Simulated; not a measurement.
**CBrCl₂ radical: a spread of methods and bases**

How do the results and run time of CBrCl₂ radical respond when the settings are drawn wide?

Computed with an electronic-structure code, Gaussian basis. Level: the settings change from run to run.

**1. The molecule**

The geometry comes from an earlier relaxation with PBE0-D4 in a triple-zeta def2 set; it is a stationary point.

SMILES `Cl[C](Cl)Br`, 4 atoms, charge 0, spin multiplicity 2.

Atoms are counted from 1 here; the program's logs count them from 0.

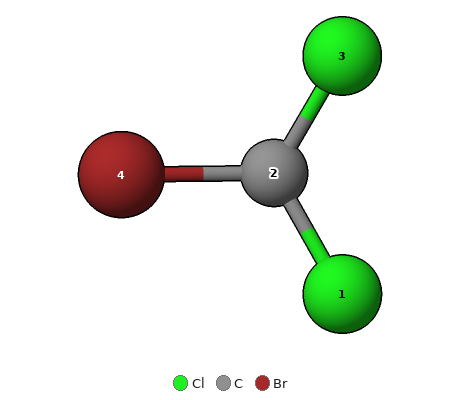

The structure; chlorine green, carbon grey, bromine red; atoms are numbered from 1 in the order of the file.

Geometry (Å):

```
Cl    0.1341    0.6811    1.5385
C    -0.1375   -0.1448    0.0801
Cl    0.9092   -1.4278   -0.2955
Br   -0.8503    0.8312   -1.3434
```

**2. rPW86-PBE/def2-SVPD**

Options: charge -1, multiplicity 1, D4 dispersion, the search for lower states set to light.

Contents of in.yaml:

```yaml
crystal:
  periodic: [false, false, false]
  atoms:
    - {symbol: Cl, position_ang: [0.134123, 0.681055, 1.538524]}
    - {symbol: C, position_ang: [-0.137484, -0.144774, 0.080085]}
    - {symbol: Cl, position_ang: [0.909211, -1.427788, -0.295550]}
    - {symbol: Br, position_ang: [-0.850349, 0.831207, -1.343358]}
basis:
  gaussian: {orbitals: def2-SVPD}
total_charge: -1
hamiltonian: {xc: {name: rPW86-PBE}, dispersion: d4}
scf: {lower_state_search: light}
output: {forces: true}
```

Command:

```bash
$ dft run in.yaml --threads 4 --pin off --events-out ev --progress --plain --max-ram 10444MiB
```

Log:

```text
Functional definition: rPW86-PBE
  name "rPW86-PBE"
  cite "Murray, Lee & Langreth, J. Chem. Theory Comput. 5, 2754 (2009) doi:10.1021/ct900365q"
  cite "Perdew, Burke & Ernzerhof, Phys. Rev. Lett. 77, 3865 (1996) doi:10.1103/PhysRevLett.77.3865"
  parent pbe
  exchange = rpw86_x
  correlation = pbe_c
1160 factors; their error is unknown
mean field evaluation 1: about -96155.4217 eV, gradient 2.6e1 eV
mean field evaluation 2: about -96152.4105 eV, gradient 3.9e1 eV
mean field evaluation 4: about -96156.6592 eV, gradient 2.8e0 eV
mean field evaluation 8: about -96156.6319 eV, gradient 1.4e-1 eV
mean field evaluation 16: about -96156.6319 eV, gradient 2.4e-5 eV
mean field -96156.63191166 eV, -3533.6910454475 hartree, gradient 2.4e-5 eV, S^2 0.000000; 1 other end points of the search recorded, 0 dependent functions left out
the calculation of the forces begins
reference -96156.63200449 eV, -3533.6910488587 hartree; 38, 38 occupied and 77, 77 virtual orbitals, 1160 factors
Total energy: -96156.81598348 eV, -3533.6978099621 hartree
Atom 0 at     0.134123     0.681055     1.538524 Å, force     0.790222     1.250771     1.519001 eV/Å
Atom 1 at    -0.137484    -0.144774     0.080085 Å, force    -2.340744    -1.135826     0.316888 eV/Å
Atom 2 at     0.909211    -1.427788    -0.295550 Å, force     1.676882    -1.161574    -0.579037 eV/Å
Atom 3 at    -0.850349     0.831207    -1.343358 Å, force    -0.126360     1.046629    -1.256852 eV/Å
Dipole moment:    -0.176831     0.142661    -0.238764 e Å
```

Wall time 2.3 s (4 threads of Arm Neoverse V1, shared host).

Largest force 2.621 eV/Å.

**3. wPBEh/aug-cc-pVDZ**

Set apart from the defaults: atoms shaken by 0.15 Å, the search for lower states set to full.

Contents of in.yaml:

```yaml
crystal:
  periodic: [false, false, false]
  atoms:
    - {symbol: Cl, position_ang: [0.205825, 0.489980, 1.462704]}
    - {symbol: C, position_ang: [-0.301165, -0.385731, 0.337938]}
    - {symbol: Cl, position_ang: [0.915778, -1.556284, -0.269566]}
    - {symbol: Br, position_ang: [-0.724534, 0.664110, -1.262991]}
basis:
  gaussian: {orbitals: aug-cc-pVDZ}
magnetization: {spin_polarized: true, initial_magnetization: 1}
hamiltonian: {xc: {name: wPBEh}}
scf: {lower_state_search: full}
output: {forces: true}
```

Launched as before.

Log:

```text
Functional definition: wPBEh
  name "wPBEh"
  cite "Heyd, Scuseria & Ernzerhof, J. Chem. Phys. 118, 8207 (2003) doi:10.1063/1.1564060"
  cite "Krukau, Vydrov, Izmaylov & Scuseria, J. Chem. Phys. 125, 224106 (2006) doi:10.1063/1.2404663"
  cite "Heyd & Scuseria, J. Chem. Phys. 120, 7274 (2004) doi:10.1063/1.1668634"
  cite "Ernzerhof & Perdew, J. Chem. Phys. 109, 3313 (1998) doi:10.1063/1.476928"
  cite "Perdew, Burke & Ernzerhof, Phys. Rev. Lett. 77, 3865 (1996) doi:10.1103/PhysRevLett.77.3865"
  parent pbe
  parameter a = 0.25
  parameter omega = 0.11/bohr
  exchange = wpbe_x - a*pbe_x_sr(omega) + a*exact_x_sr(omega)
  correlation = pbe_c
1166 factors; integrals over basis functions are off by at most 7.7e-4 eV
112 factors; integrals over basis functions are off by at most 1.5e-6 eV
mean field evaluation 1: about -96107.2223 eV, gradient 1.6e1 eV
mean field evaluation 2: about -96107.2374 eV, gradient 1.6e1 eV
mean field evaluation 4: about -96108.5928 eV, gradient 2.6e0 eV
mean field evaluation 8: about -96108.6400 eV, gradient 1.2e-1 eV
mean field evaluation 16: about -96108.6402 eV, gradient 9.1e-5 eV
mean field evaluation 32: about -96108.6401 eV, gradient 1.0e-1 eV
mean field evaluation 64: about -96070.2366 eV, gradient 8.4e1 eV
mean field -96108.64019364 eV, -3531.9273823404 hartree, gradient 4.1e-5 eV, S^2 0.754443; 3 other end points of the search recorded, 0 dependent functions left out
the calculation of the forces begins
reference -96108.64025681 eV, -3531.9273846617 hartree; 38, 37 occupied and 75, 76 virtual orbitals, 1166 factors
Total energy: -96108.64025681 eV, -3531.9273846617 hartree
Atom 0 at     0.205825     0.489980     1.462704 Å, force     2.224201     4.513376     7.077796 eV/Å
Atom 1 at    -0.301165    -0.385731     0.337938 Å, force    -0.869743    -3.813765    -7.530667 eV/Å
Atom 2 at     0.915778    -1.556284    -0.269566 Å, force    -0.432220    -0.669958     0.514584 eV/Å
Atom 3 at    -0.724534     0.664110    -1.262991 Å, force    -0.922239    -0.029653    -0.061713 eV/Å
Dipole moment:     0.053360     0.128766     0.228573 e Å
```

Wall time 7.5 s (4 threads of Arm Neoverse V1, shared host); peak memory 0.47 GiB.

Largest force 8.684 eV/Å, dipole 1.29 D, ⟨S²⟩ 0.754.

**4. SVWN5/def2-mTZVP**

Set apart from the defaults: charge -1, multiplicity 1, atoms shaken by 0.08 Å.

Contents of in.yaml:

```yaml
crystal:
  periodic: [false, false, false]
  atoms:
    - {symbol: Cl, position_ang: [0.227755, 0.583030, 1.464974]}
    - {symbol: C, position_ang: [-0.215652, -0.072211, 0.113771]}
    - {symbol: Cl, position_ang: [0.868864, -1.458202, -0.242304]}
    - {symbol: Br, position_ang: [-0.775551, 0.862134, -1.318752]}
basis:
  gaussian: {orbitals: def2-mTZVP}
total_charge: -1
hamiltonian: {xc: {name: SVWN5}}
output: {forces: true}
```

The command is unchanged.

Log:

```text
Functional definition: SVWN5
  name "SVWN5"
  cite "Dirac, Proc. Camb. Phil. Soc. 26, 376 (1930) doi:10.1017/S0305004100016108"
  cite "Slater, Phys. Rev. 81, 385 (1951) doi:10.1103/PhysRev.81.385"
  cite "Vosko, Wilk & Nusair, Can. J. Phys. 58, 1200 (1980) doi:10.1139/p80-159"
  exchange = slater_x
  correlation = vwn5_c
1008 factors; their error is unknown
mean field evaluation 1: about -95939.6903 eV, gradient 3.4e1 eV
mean field evaluation 2: about -95936.3033 eV, gradient 5.0e1 eV
mean field evaluation 4: about -95941.4541 eV, gradient 2.6e0 eV
mean field evaluation 8: about -95941.4352 eV, gradient 1.1e-1 eV
mean field evaluation 16: about -95941.4352 eV, gradient 5.1e-5 eV
mean field -95941.43521269 eV, -3525.7827126257 hartree, gradient 5.1e-5 eV, S^2 0.000000; 0 other end points of the search recorded, 0 dependent functions left out
the calculation of the forces begins
reference -95941.43524005 eV, -3525.7827136315 hartree; 38, 38 occupied and 61, 61 virtual orbitals, 1008 factors
Total energy: -95941.43524005 eV, -3525.7827136315 hartree
Atom 0 at     0.227755     0.583030     1.464974 Å, force     1.940932     3.640323     5.437870 eV/Å
Atom 1 at    -0.215652    -0.072211     0.113771 Å, force    -2.346694    -4.812336    -2.724845 eV/Å
Atom 2 at     0.868864    -1.458202    -0.242304 Å, force     0.593491    -0.416034    -0.760160 eV/Å
Atom 3 at    -0.775551     0.862134    -1.318752 Å, force    -0.187729     1.588048    -1.952865 eV/Å
Dipole moment:    -0.016403     0.346894    -0.224156 e Å
```

It took 0.5 s on 4 threads of Arm Neoverse V1, shared host.

Largest force 6.826 eV/Å.

**5. r2SCANh/aug-cc-pVTZ**

Options: multiplicity 4, atoms shaken by 0.03 Å, D3(BJ) dispersion.

Contents of in.yaml:

```yaml
crystal:
  periodic: [false, false, false]
  atoms:
    - {symbol: Cl, position_ang: [0.164478, 0.718736, 1.565812]}
    - {symbol: C, position_ang: [-0.106422, -0.111499, 0.072639]}
    - {symbol: Cl, position_ang: [0.947085, -1.457994, -0.257595]}
    - {symbol: Br, position_ang: [-0.813249, 0.832579, -1.332133]}
basis:
  gaussian: {orbitals: aug-cc-pVTZ}
magnetization: {spin_polarized: true, initial_magnetization: 3}
hamiltonian: {xc: {name: r2SCANh}, dispersion: d3bj}
```

Launched as before.

Log:

```text
Warning: the engine holds no damping parameters fitted to this dispersion correction and functional, so the run takes those fitted to r2scanh beside the three-body term, which d3bj leaves out (hamiltonian.dispersion, under Limitations)
Functional definition: r2SCANh
  name "r2SCANh"
  cite "Bursch, Neugebauer, Ehlert & Grimme, J. Chem. Phys. 156, 134105 (2022) doi:10.1063/5.0086040"
  cite "Furness, Kaplan, Ning, Perdew & Sun, J. Phys. Chem. Lett. 11, 8208 (2020) doi:10.1021/acs.jpclett.0c02405"
  cite "Furness, Kaplan, Ning, Perdew & Sun, J. Phys. Chem. Lett. 11, 9248 (2020) doi:10.1021/acs.jpclett.0c03077"
  parent r2scan
  parameter a = 0.1
  parameter k0 = 0.174
  parameter k1 = 0.065
  parameter a1 = 4.9479
  exchange = (1 - a)*r2scan_x(k0 = k0, k1 = k1, a1 = a1) + a*exact_x
  correlation = r2scan_c
1332 factors; their error is unknown
mean field evaluation 1: about -96117.8966 eV, gradient 2.7e1 eV
mean field evaluation 2: about -96106.1678 eV, gradient 5.2e1 eV
mean field evaluation 4: about -96120.6239 eV, gradient 1.2e1 eV
mean field evaluation 8: about -96121.6250 eV, gradient 4.1e-1 eV
mean field evaluation 16: about -96121.6959 eV, gradient 4.9e-3 eV
mean field evaluation 32: about -96121.6959 eV, gradient 3.9e-5 eV
mean field evaluation 64: about -96121.1562 eV, gradient 3.0e0 eV
mean field -96121.69587630 eV, -3532.4071698285 hartree, gradient 7.7e-6 eV, S^2 3.761212; 10 other end points of the search recorded, 0 dependent functions left out
reference -96121.69590969 eV, -3532.4071710554 hartree; 39, 36 occupied and 166, 169 virtual orbitals, 1332 factors
Total energy: -96121.73442013 eV, -3532.4085862881 hartree
```

It took 35 s on 4 threads of Arm Neoverse V1, shared host; peak memory 1.2 GiB.

⟨S²⟩ 3.761.

**6. B97/x2c-TZVPPall**

Set apart from the defaults: high accuracy.

Contents of in.yaml:

```yaml
crystal:
  periodic: [false, false, false]
  atoms:
    - {symbol: Cl, position_ang: [0.134123, 0.681055, 1.538524]}
    - {symbol: C, position_ang: [-0.137484, -0.144774, 0.080085]}
    - {symbol: Cl, position_ang: [0.909211, -1.427788, -0.295550]}
    - {symbol: Br, position_ang: [-0.850349, 0.831207, -1.343358]}
basis:
  gaussian: {orbitals: x2c-TZVPPall}
magnetization: {spin_polarized: true, initial_magnetization: 1}
hamiltonian: {xc: {name: B97}}
accuracy: high
output: {forces: true}
```

Launched as before.

Log:

```text
Functional definition: B97
  name "B97"
  cite "Becke, J. Chem. Phys. 107, 8554 (1997) doi:10.1063/1.475007"
  parameter cx = 0.1943
  parameter cx0 = 0.8094
  parameter cx1 = 0.5073
  parameter cx2 = 0.7481
  parameter css0 = 0.1737
  parameter css1 = 2.3487
  parameter css2 = -2.4868
  parameter cos0 = 0.9454
  parameter cos1 = 0.7471
  parameter cos2 = -4.5961
  exchange = spin_sum(e_x_unif_s*poly(b97_u_x, cx0, cx1, cx2)) + cx*exact_x
  correlation = spin_sum(e_c_pw_same_spin*poly(b97_u_same, css0, css1, css2))
      + integral(e_c_pw_opposite_spin*poly(b97_u_opposite, cos0, cos1, cos2))
2467 factors; integrals over basis functions are off by at most 5.7e-9 eV
mean field evaluation 1: about -97071.2187 eV, gradient 1.5e1 eV
mean field evaluation 2: about -97069.2736 eV, gradient 2.5e1 eV
mean field evaluation 4: about -97072.2245 eV, gradient 8.2e-1 eV
mean field evaluation 8: about -97072.3665 eV, gradient 1.6e-1 eV
mean field evaluation 16: about -97072.3666 eV, gradient 5.0e-4 eV
mean field -97072.36664462 eV, -3567.3436761764 hartree, gradient 6.8e-8 eV, S^2 0.754810; 0 other end points of the search recorded, 0 dependent functions left out
the calculation of the forces begins
reference -97072.36664617 eV, -3567.3436762336 hartree; 38, 37 occupied and 125, 126 virtual orbitals, 2467 factors
Total energy: -97072.36664617 eV, -3567.3436762336 hartree
Relativity: scalar
Atom 0 at     0.134123     0.681055     1.538524 Å, force     0.085326     0.261923     0.454100 eV/Å
Atom 1 at    -0.137484    -0.144774     0.080085 Å, force    -0.262118    -0.075550    -0.023788 eV/Å
Atom 2 at     0.909211    -1.427788    -0.295550 Å, force     0.328439    -0.399492    -0.121144 eV/Å
Atom 3 at    -0.850349     0.831207    -1.343358 Å, force    -0.151647     0.213120    -0.309167 eV/Å
Dipole moment:     0.025744     0.025971    -0.018987 e Å
```

It took 34 s on 4 threads of Arm Neoverse V1, shared host; peak memory 1.3 GiB.

Largest force 0.531 eV/Å, dipole 0.20 D, ⟨S²⟩ 0.755.

[end of part 1 of 2]
